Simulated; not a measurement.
# TlBiTe₂: zone-centre modes as displacements

TlBiTe₂ in the trigonal space group R3̄m. Drawn are two of the zone-centre modes. The arrows give direction and relative size of each atom's displacement. Modes computed with PBEsol by linear response (a plane-wave cutoff of 420 eV and 9 × 9 × 9 k-points).

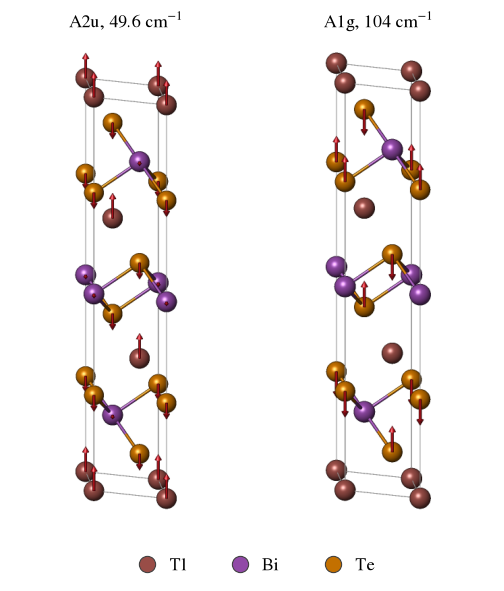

- The A2u mode at 49.6 cm⁻¹: Tl has 64 % of the kinetic energy.
- The A1g mode at 104 cm⁻¹: only Te atoms move.

The run (DFPT phonons, PBEsol, TlBiTe2, 4 atoms, k-mesh 9×9×9, cutoff 420 eV) took 5.4 min on 4 threads of Arm Neoverse V1, shared host.
